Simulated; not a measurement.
# How the atoms sit in SrI₂

SrI₂, orthorhombic, space group Pnma (No. 62); a = 12.467 Å, b = 4.979 Å and c = 8.482 Å. The picture shows the structure after relaxing cell and atoms with r²SCAN.

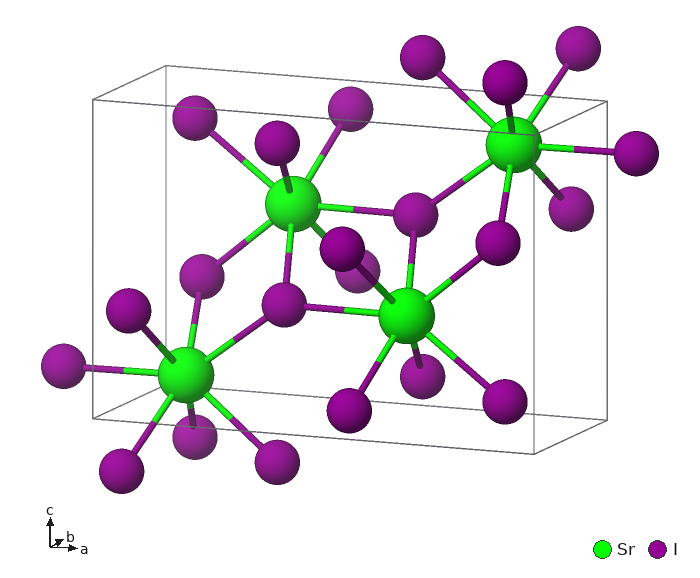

Thin lines mark the conventional cell. Atoms beyond the cell are drawn where they complete the neighbours of those inside.

Around each Sr lie seven I, 3.32–3.47 Å away. Taken together, the bonds run through the whole crystal in three dimensions.

With 4 formula units in a cell of 526.5 Å³ the density is 4.31 g/cm³. Whether SrI₂ takes this structure at room conditions isn't tested here.

Run time: 1.8 min on 4 threads of Arm Neoverse V1, shared host (cell relaxation, r2SCAN, SrI2, 12 atoms, k-mesh 3×6×3, cutoff 500 eV).
